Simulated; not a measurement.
**Geometry relaxation of SnH$_{6}$Se**

- system: SnH$_{6}$Se
- method: RKS PBE0-D4/def2-TZVP

The geometry is a transition state displaced along its imaginary mode. The reaction was set up to form Sn1–Se7 and H2–H6 and to break Sn1–H2 and H6–Se7 (atoms counted from 1 in the order of the input); sticks are drawn by distance alone. Figures and captions count atoms from 1; the log counts them from 0 in places.

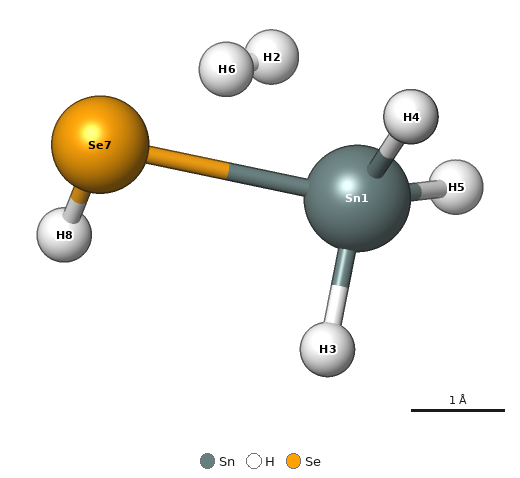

**Figure 1.** The structure as given in the input (ball-and-stick view, seen at a tilt; atoms are numbered from 1 in the order of the input). Sticks mark near contacts. Bond lengths as drawn: H–H 0.68 Å, H–Se 1.43 Å, H–Sn 1.67 to 1.76 Å and Se–Sn 2.90 Å.

Input:
```yaml
crystal:
  periodic: [false, false, false]
  atoms:
    - {symbol: Sn, position_ang: [-0.894086, 0.268026, -0.190706]}
    - {symbol: H, position_ang: [0.265196, -1.605206, 0.057517]}
    - {symbol: H, position_ang: [-0.579338, 1.601079, -1.141959]}
    - {symbol: H, position_ang: [-1.756596, 0.414004, 1.253616]}
    - {symbol: H, position_ang: [-1.635742, -0.891621, -1.292258]}
    - {symbol: H, position_ang: [0.646647, -1.144390, 0.372514]}
    - {symbol: Se, position_ang: [1.674052, 0.618150, 1.117269]}
    - {symbol: H, position_ang: [2.279766, 0.739859, -0.176094]}
basis:
  gaussian: {orbitals: def2-TZVP}
hamiltonian: {xc: pbe0, dispersion: d4}
relax: {f_tol: 0.005, max_steps: 200}
```

Hardware: 4 threads of AMD EPYC, 31 GiB of memory available, shared host.

Launch command:
```bash
dft run in.yaml --threads 4 --pin off --events-out ev --progress --plain --max-ram 9574MiB
```

What the program printed:
```
Functional definition: PBE0
  name "PBE0"
  cite "Adamo & Barone, J. Chem. Phys. 110, 6158 (1999) doi:10.1063/1.478522"
  cite "Perdew, Burke & Ernzerhof, Phys. Rev. Lett. 77, 3865 (1996) doi:10.1103/PhysRevLett.77.3865"
  parent pbe
  parameter a = 0.25
  parameter kappa = 0.804
  parameter beta = 0.06672455060314922
  exchange = (1 - a)*pbe_x(kappa = kappa, mu = beta*pi^2/3) + a*exact_x
  correlation = pbe_c(beta = beta)
1137 factors; their error is unknown
mean field evaluation 1: about -71267.4027 eV, gradient 1.7e1 eV
mean field evaluation 2: about -71267.3593 eV, gradient 1.7e1 eV
mean field evaluation 4: about -71268.1992 eV, gradient 8.7e-1 eV
mean field evaluation 8: about -71268.6876 eV, gradient 4.2e-1 eV
mean field evaluation 16: about -71268.6878 eV, gradient 2.5e-5 eV
mean field -71268.68781541 eV, -2619.0759695647 hartree, gradient 2.5e-5 eV, S^2 0.000000; 0 other end points of the search recorded, 0 dependent functions left out
the calculation of the forces begins
reference -71268.68785100 eV, -2619.0759708724 hartree; 31, 31 occupied and 103, 103 virtual orbitals, 1137 factors
relax step   1: F+E_penalty+E_count = -71268.81839550 eV  Δ(F+E_penalty+E_count) = +0.000e0 eV  max|allowed force component| = 3.663e0 eV/Å  Δτ_max = 0.0000 Å  (26 SCF iters, accepted)
these checks for a lower state are left out or cut short: starts, cluster_reference, orbital_swaps, neighbouring_geometries, increment
1137 factors; their error is unknown
mean field -71269.55089441 eV, -2619.1076871329 hartree, gradient 2.3e-5 eV, S^2 0.000000; 0 other end points of the search recorded, 0 dependent functions left out
[... from here on the field's lines of each further geometry are left out, up to the last ...]
relax step   2: F+E_penalty+E_count = -71269.68326683 eV  Δ(F+E_penalty+E_count) = -8.649e-1 eV  max|allowed force component| = 8.869e-1 eV/Å  Δτ_max = 0.1944 Å  (34 SCF iters, accepted)
relax step   3: F+E_penalty+E_count = -71270.15732548 eV  Δ(F+E_penalty+E_count) = -4.741e-1 eV  max|allowed force component| = 9.182e-1 eV/Å  Δτ_max = 0.1950 Å  (33 SCF iters, accepted)
relax step   4: F+E_penalty+E_count = -71270.47016813 eV  Δ(F+E_penalty+E_count) = -3.128e-1 eV  max|allowed force component| = 5.188e-1 eV/Å  Δτ_max = 0.1949 Å  (28 SCF iters, accepted)
relax step   5: F+E_penalty+E_count = -71270.64905912 eV  Δ(F+E_penalty+E_count) = -1.789e-1 eV  max|allowed force component| = 3.347e-1 eV/Å  Δτ_max = 0.1950 Å  (28 SCF iters, accepted)
relax step   6: F+E_penalty+E_count = -71270.70363481 eV  Δ(F+E_penalty+E_count) = -5.458e-2 eV  max|allowed force component| = 2.235e-1 eV/Å  Δτ_max = 0.2000 Å  (28 SCF iters, accepted)
relax step   7: F+E_penalty+E_count = -71270.74211774 eV  Δ(F+E_penalty+E_count) = -3.848e-2 eV  max|allowed force component| = 1.295e-1 eV/Å  Δτ_max = 0.1998 Å  (29 SCF iters, accepted)
relax step   8: F+E_penalty+E_count = -71270.75474749 eV  Δ(F+E_penalty+E_count) = -1.263e-2 eV  max|allowed force component| = 3.068e-2 eV/Å  Δτ_max = 0.1997 Å  (29 SCF iters, accepted)
relax step   9: F+E_penalty+E_count = -71270.75576216 eV  Δ(F+E_penalty+E_count) = -1.015e-3 eV  max|allowed force component| = 3.282e-1 eV/Å  Δτ_max = 0.1163 Å  (29 SCF iters, accepted)
relax step  10: F+E_penalty+E_count = -71270.75843297 eV  Δ(F+E_penalty+E_count) = -2.671e-3 eV  max|allowed force component| = 9.936e-3 eV/Å  Δτ_max = 0.0459 Å  (30 SCF iters, accepted)
relax step  11: F+E_penalty+E_count = -71270.75854073 eV  Δ(F+E_penalty+E_count) = -1.078e-4 eV  max|allowed force component| = 8.478e-3 eV/Å  Δτ_max = 0.0129 Å  (30 SCF iters, accepted)
relax step  12: F+E_penalty+E_count = -71270.75858015 eV  Δ(F+E_penalty+E_count) = -3.942e-5 eV  max|allowed force component| = 1.475e-2 eV/Å  Δτ_max = 0.0157 Å  (30 SCF iters, accepted)
relax step  13: F+E_penalty+E_count = -71270.75857657 eV  Δ(F+E_penalty+E_count) = +3.580e-6 eV  max|allowed force component| = 1.708e-2 eV/Å  Δτ_max = 0.0276 Å  (29 SCF iters, rejected (line search))
relax step  14: F+E_penalty+E_count = -71270.75863416 eV  Δ(F+E_penalty+E_count) = -5.401e-5 eV  max|allowed force component| = 5.499e-3 eV/Å  Δτ_max = 0.0135 Å  (30 SCF iters, accepted)
relax step  15: F+E_penalty+E_count = -71270.75863799 eV  Δ(F+E_penalty+E_count) = -3.831e-6 eV  max|allowed force component| = 5.581e-3 eV/Å  Δτ_max = 0.0091 Å  (30 SCF iters, accepted)
the calculation of the forces begins
reference -71270.64030912 eV, -2619.1477223852 hartree; 31, 31 occupied and 103, 103 virtual orbitals, 1137 factors
relax step  16: F+E_penalty+E_count = -71270.75865259 eV  Δ(F+E_penalty+E_count) = -1.460e-5 eV  max|allowed force component| = 8.730e-4 eV/Å  Δτ_max = 0.0044 Å  (30 SCF iters, accepted)
1137 factors; their error is unknown
mean field evaluation 128: about -71270.6403 eV, gradient 1.4e-4 eV
```

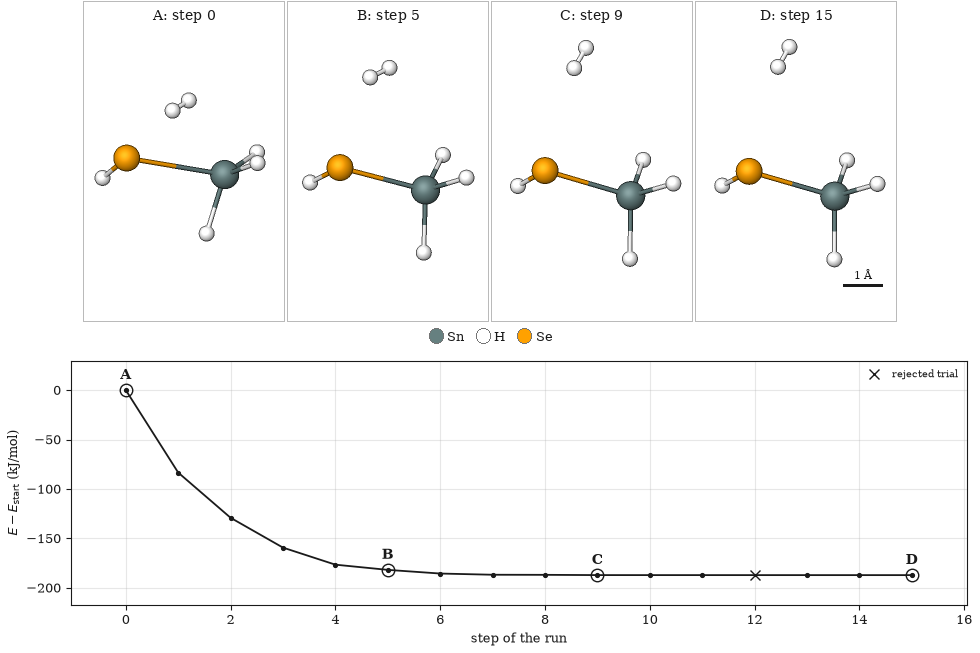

**Figure 2.** Frames of the relaxation (ball-and-stick view, seen at a tilt) above the curves, on which the letters mark them (the first geometry is step 0 here and step 1 in the log).

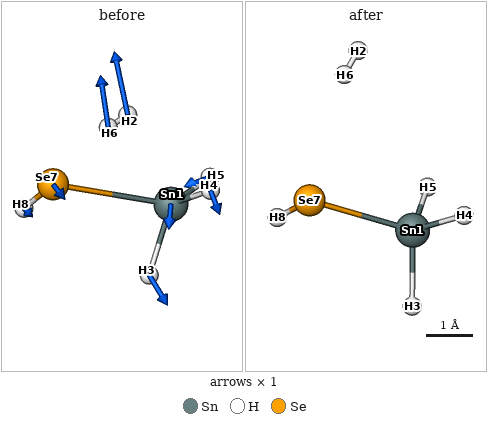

**Figure 3.** Before (left) and after (right) the relaxation, at one scale (ball-and-stick view, seen at a tilt). The blue arrows give the displacements, at true length. The energy falls by 187.2 kJ/mol in 15 geometry steps. Largest force component: 3.7 eV/Å at the start, 0.00087 eV/Å at the end. The line search rejected the trial step at point 12 (counted from 0) and went back. H2 moves most after the best rigid fit: 1.47 Å. Largest moves by element: H 1.47 Å, Sn 0.62 Å, Se 0.45 Å. Among the contacts that change: Sn1–Se7 2.903 → 2.534 Å, H2–H6 0.676 → 0.748 Å, Sn1–H5 1.763 → 1.704 Å, Sn1–H3 1.668 → 1.705 Å. Among the angles that change: H5–Sn1–Se7 137.1° → 109.6°, H3–Sn1–Se7 89.6° → 109.5°, H4–Sn1–Se7 93.2° → 104.8°. (Atoms are counted from 1 in the order of the input.)

```
mean field -71270.64027142 eV, -2619.1477209997 hartree, gradient 1.8e-5 eV, S^2 0.000000; 1 other end points of the search recorded, 0 dependent functions left out
the calculation of the forces begins
reference -71270.64030912 eV, -2619.1477223852 hartree; 31, 31 occupied and 103, 103 virtual orbitals, 1137 factors
Total energy: -71270.75869030 eV, -2619.1520728130 hartree
Atom 0 at    -0.899833     0.900913    -0.168460 Å, force    -0.000158     0.000038     0.000215 eV/Å
Atom 1 at     0.680059    -3.000747     0.238938 Å, force    -0.000192    -0.000736    -0.000079 eV/Å
Atom 2 at    -1.032830     2.297373    -1.137454 Å, force     0.000092    -0.000092    -0.000028 eV/Å
Atom 3 at    -2.016390     0.934981     1.115329 Å, force    -0.000066    -0.000038     0.000139 eV/Å
Atom 4 at    -1.095798    -0.499342    -1.120393 Å, force     0.000097     0.000305    -0.000409 eV/Å
Atom 5 at     0.917314    -2.327674     0.462463 Å, force     0.000398     0.000873     0.000297 eV/Å
Atom 6 at     1.373912     0.859115     0.950471 Å, force     0.000036    -0.000130    -0.000060 eV/Å
Atom 7 at     2.073467     0.835281    -0.340995 Å, force    -0.000207    -0.000221    -0.000076 eV/Å
Dipole moment:    -0.182263     0.022312    -0.210377 e Å
```

Trajectory as extended XYZ (Å, eV, eV/Å), 16 frames, from step=1 to step=16:
```
8
Properties=species:S:1:pos:R:3:forces:R:3 step=1 energy=-71268.81839
Sn   -0.8941    0.2680   -0.1907    0.5392   0.6068   0.3107
H     0.2652   -1.6052    0.0575   -2.3279  -3.6629  -1.9637
H    -0.5793    1.6011   -1.1420   -0.1685   0.6039  -0.3158
H    -1.7566    0.4140    1.2536   -0.1906  -0.0094   0.0064
H    -1.6357   -0.8916   -1.2923    0.5160   0.1841   0.5439
H     0.6466   -1.1444    0.3725    2.3576   1.6810   1.7504
Se    1.6741    0.6181    1.1173   -1.1297   0.5338   0.4357
H     2.2798    0.7399   -0.1761    0.4039   0.0627  -0.7676
8
Properties=species:S:1:pos:R:3:forces:R:3 step=2 energy=-71269.68327
Sn   -0.8195    0.3635   -0.1555    0.1763   0.5220   0.0424
H     0.2282   -1.7937    0.0278   -0.1366  -0.8869  -0.1590
H    -0.6030    1.6916   -1.1768   -0.2896   0.3891  -0.0991
H    -1.7760    0.4268    1.2482   -0.1008   0.1460  -0.0434
H    -1.5361   -0.8575   -1.1984    0.5446   0.2155   0.4016
H     0.6783   -1.2993    0.3669    0.3363  -0.6132   0.1529
Se    1.5534    0.7127    1.0815   -0.5615   0.2089  -0.2225
H     2.2746    0.7557   -0.1938    0.0313   0.0186  -0.0730
8
Properties=species:S:1:pos:R:3:forces:R:3 step=3 energy=-71270.15732
Sn   -0.8067    0.4752   -0.1464   -0.1497   0.2120  -0.1503
H     0.2517   -1.9629    0.0334    0.4384  -0.0975   0.2750
H    -0.6934    1.8016   -1.1961   -0.2929   0.2904   0.0004
H    -1.8059    0.4918    1.2350   -0.0664   0.2159  -0.0785
H    -1.4153   -0.8153   -1.1417    0.4563   0.1572   0.2675
H     0.7403   -1.4829    0.3883   -0.3057  -0.9182  -0.2587
Se    1.4649    0.7341    1.0385    0.1440   0.1297  -0.2824
H     2.2644    0.7584   -0.2111   -0.2241   0.0106   0.2270
8
Properties=species:S:1:pos:R:3:forces:R:3 step=4 energy=-71270.47017
Sn   -0.8177    0.5725   -0.1532   -0.0564   0.0049  -0.0863
H     0.2885   -2.1449    0.0433    0.2734  -0.0501   0.1802
H    -0.8081    1.9129   -1.1952   -0.2043   0.1685   0.0195
H    -1.8386    0.5939    1.2114   -0.0661   0.1735  -0.0734
H    -1.2854   -0.7963   -1.1021    0.3205   0.1990   0.1902
H     0.7687   -1.6754    0.4003   -0.1733  -0.5188  -0.1466
Se    1.4451    0.7580    1.0217    0.1325   0.0159  -0.3135
H     2.2474    0.7793   -0.2263   -0.2261   0.0071   0.2300
8
Properties=species:S:1:pos:R:3:forces:R:3 step=5 energy=-71270.64906
Sn   -0.8302    0.6729   -0.1542   -0.1365  -0.1635  -0.2170
H     0.3373   -2.3208    0.0597    0.0176  -0.1782  -0.0009
H    -0.9420    2.0300   -1.1830   -0.0680  -0.0082   0.0534
H    -1.8899    0.7136    1.1799   -0.0332   0.0783  -0.0529
H    -1.1295   -0.7695   -1.0653    0.1442   0.3347   0.1726
H     0.8104   -1.8651    0.4177    0.0377  -0.1335   0.0217
Se    1.4223    0.7583    0.9967    0.2657   0.0713  -0.1802
H     2.2216    0.7804   -0.2516   -0.2275  -0.0010   0.2034
8
Properties=species:S:1:pos:R:3:forces:R:3 step=6 energy=-71270.70363
Sn   -0.8547    0.7283   -0.1603   -0.0452  -0.0901  -0.0973
H     0.4317   -2.4917    0.1026   -0.0212  -0.1316  -0.0266
H    -0.9602    2.0936   -1.1746   -0.0444   0.0409   0.0333
H    -1.9249    0.7832    1.1649   -0.0177   0.0476  -0.0476
H    -1.1810   -0.6706   -1.1132    0.1791   0.1537   0.1808
H     0.8961   -2.0298    0.4612    0.0225  -0.0154   0.0185
Se    1.4109    0.7878    0.9908    0.0840  -0.0070  -0.2235
H     2.1819    0.7992   -0.2714   -0.1571   0.0019   0.1624
8
Properties=species:S:1:pos:R:3:forces:R:3 step=7 energy=-71270.74212
Sn   -0.8645    0.7902   -0.1625   -0.0133  -0.0980  -0.0416
H     0.4854   -2.6820    0.1319    0.0054  -0.0490   0.0021
H    -0.9932    2.1617   -1.1653   -0.0273   0.0175   0.0090
H    -1.9508    0.8366    1.1485   -0.0169   0.0288  -0.0328
H    -1.1128   -0.6299   -1.0939    0.0835   0.1243   0.0977
H     0.8870   -2.1443    0.4620   -0.0002  -0.0136  -0.0019
Se    1.4028    0.8258    0.9765    0.0587  -0.0093  -0.1295
H     2.1460    0.8419   -0.2973   -0.0898  -0.0006   0.0970
8
Properties=species:S:1:pos:R:3:forces:R:3 step=8 energy=-71270.75475
Sn   -0.8897    0.8558   -0.1640   -0.0143  -0.0158  -0.0081
H     0.5913   -2.8382    0.1971    0.0202  -0.0071   0.0111
H    -1.0132    2.2465   -1.1416    0.0082   0.0150   0.0071
H    -2.0064    0.9016    1.1201    0.0095   0.0039  -0.0021
H    -1.1113   -0.5413   -1.1164    0.0147  -0.0010   0.0110
H     0.9540   -2.2474    0.4801   -0.0277  -0.0231  -0.0176
Se    1.3837    0.7982    0.9566    0.0115   0.0307  -0.0245
H     2.0915    0.8247   -0.3319   -0.0221  -0.0026   0.0230
8
Properties=species:S:1:pos:R:3:forces:R:3 step=9 energy=-71270.75576
Sn   -0.8929    0.8754   -0.1648   -0.0131   0.0375   0.0199
H     0.6360   -2.9412    0.2272    0.1485   0.3177   0.1200
H    -1.0115    2.2737   -1.1321   -0.0019   0.0058  -0.0055
H    -2.0155    0.9191    1.1139    0.0089  -0.0043   0.0016
H    -1.0999   -0.5190   -1.1183   -0.0004  -0.0325  -0.0182
H     0.9291   -2.2836    0.4675   -0.1504  -0.3282  -0.1217
Se    1.3816    0.8255    0.9512   -0.0010   0.0061   0.0035
H     2.0728    0.8500   -0.3447    0.0093  -0.0021   0.0006
8
Properties=species:S:1:pos:R:3:forces:R:3 step=10 energy=-71270.75843
Sn   -0.8971    0.8872   -0.1675    0.0099  -0.0037  -0.0008
H     0.6637   -2.9728    0.2457   -0.0015  -0.0065  -0.0031
H    -1.0225    2.2843   -1.1366   -0.0020  -0.0013   0.0018
H    -2.0125    0.9245    1.1173    0.0014   0.0007  -0.0024
H    -1.0991   -0.5127   -1.1195    0.0001   0.0062   0.0026
H     0.9098   -2.2963    0.4487    0.0018  -0.0002   0.0032
Se    1.3778    0.8379    0.9510   -0.0057   0.0060   0.0005
H     2.0799    0.8477   -0.3392   -0.0040  -0.0012  -0.0019
8
Properties=species:S:1:pos:R:3:forces:R:3 step=11 energy=-71270.75854
Sn   -0.8961    0.8903   -0.1684   -0.0024   0.0010   0.0033
H     0.6666   -2.9850    0.2450   -0.0028  -0.0085  -0.0034
H    -1.0235    2.2880   -1.1362   -0.0018  -0.0027  -0.0010
H    -2.0114    0.9269    1.1164   -0.0029   0.0000  -0.0007
H    -1.0975   -0.5101   -1.1195    0.0021   0.0053   0.0005
H     0.9090   -2.3087    0.4523    0.0034   0.0046   0.0037
Se    1.3771    0.8457    0.9513    0.0007   0.0017  -0.0031
H     2.0756    0.8528   -0.3409    0.0038  -0.0013   0.0006
8
Properties=species:S:1:pos:R:3:forces:R:3 step=12 energy=-71270.75858
Sn   -0.8972    0.8928   -0.1676   -0.0013  -0.0005   0.0022
H     0.6693   -2.9842    0.2403   -0.0012  -0.0052  -0.0026
H    -1.0275    2.2883   -1.1381   -0.0015  -0.0005  -0.0022
H    -2.0132    0.9305    1.1165   -0.0022  -0.0007  -0.0004
H    -1.0952   -0.5093   -1.1170    0.0021   0.0054   0.0024
H     0.9132   -2.3095    0.4513    0.0017   0.0022   0.0033
Se    1.3759    0.8538    0.9528   -0.0086  -0.0005   0.0120
H     2.0746    0.8374   -0.3383    0.0110  -0.0003  -0.0147
8
Properties=species:S:1:pos:R:3:forces:R:3 step=13 energy=-71270.75858 accepted=F
Sn   -0.8990    0.9014   -0.1670   -0.0046   0.0000  -0.0167
H     0.6762   -3.0094    0.2392    0.0036   0.0119   0.0041
H    -1.0322    2.2956   -1.1391   -0.0028   0.0009   0.0024
H    -2.0171    0.9340    1.1153    0.0027   0.0029   0.0039
H    -1.0934   -0.5001   -1.1170   -0.0018  -0.0040  -0.0040
H     0.9121   -2.3351    0.4615   -0.0029  -0.0104  -0.0037
Se    1.3751    0.8632    0.9485    0.0171  -0.0007   0.0125
H     2.0781    0.8503   -0.3415   -0.0113  -0.0006   0.0014
8
Properties=species:S:1:pos:R:3:forces:R:3 step=14 energy=-71270.75863
Sn   -0.8980    0.8981   -0.1673   -0.0008  -0.0010   0.0017
H     0.6737   -2.9942    0.2373    0.0007   0.0008   0.0001
H    -1.0331    2.2918   -1.1400    0.0026   0.0018   0.0020
H    -2.0146    0.9338    1.1164   -0.0003  -0.0004  -0.0008
H    -1.0925   -0.5036   -1.1173   -0.0004  -0.0012   0.0006
H     0.9147   -2.3213    0.4576   -0.0002  -0.0015   0.0004
Se    1.3756    0.8588    0.9527   -0.0035   0.0019  -0.0055
H     2.0742    0.8366   -0.3394    0.0020  -0.0004   0.0015
8
Properties=species:S:1:pos:R:3:forces:R:3 step=15 energy=-71270.75864
Sn   -0.8997    0.9002   -0.1683    0.0028   0.0023  -0.0001
H     0.6767   -3.0005    0.2363    0.0012   0.0029   0.0014
H    -1.0331    2.2962   -1.1380   -0.0017  -0.0027  -0.0014
H    -2.0162    0.9350    1.1155    0.0002  -0.0004   0.0002
H    -1.0936   -0.5021   -1.1177   -0.0013   0.0017  -0.0020
H     0.9162   -2.3290    0.4622   -0.0008  -0.0024  -0.0010
Se    1.3741    0.8626    0.9504    0.0053  -0.0014  -0.0007
H     2.0754    0.8374   -0.3404   -0.0056   0.0000   0.0037
8
Properties=species:S:1:pos:R:3:forces:R:3 step=16 energy=-71270.75865
Sn   -0.8998    0.9009   -0.1685   -0.0002   0.0000   0.0002
H     0.6801   -3.0007    0.2389   -0.0002  -0.0007  -0.0001
H    -1.0328    2.2974   -1.1375    0.0001  -0.0001   0.0000
H    -2.0164    0.9350    1.1153   -0.0001   0.0000   0.0001
H    -1.0958   -0.4993   -1.1204    0.0001   0.0003  -0.0004
H     0.9173   -2.3277    0.4625    0.0004   0.0009   0.0003
Se    1.3739    0.8591    0.9505    0.0000  -0.0001  -0.0001
H     2.0735    0.8353   -0.3410   -0.0002  -0.0002  -0.0001
```

Key numbers:

| quantity | value |
| --- | --- |
| outcome | converged |
| total energy | −71270.7587 eV |
| mean-field energy | −71270.6403 eV |
| dispersion energy | −0.1184 eV |
| SCF solution under orbital rotations | stable |
| largest force (length of the vector) at the end | 0.001 eV/Å |
| dipole moment | 1.34 D |
| wall time | 23 s (CPU time 83 s) |
| peak memory | 0.36 GiB |
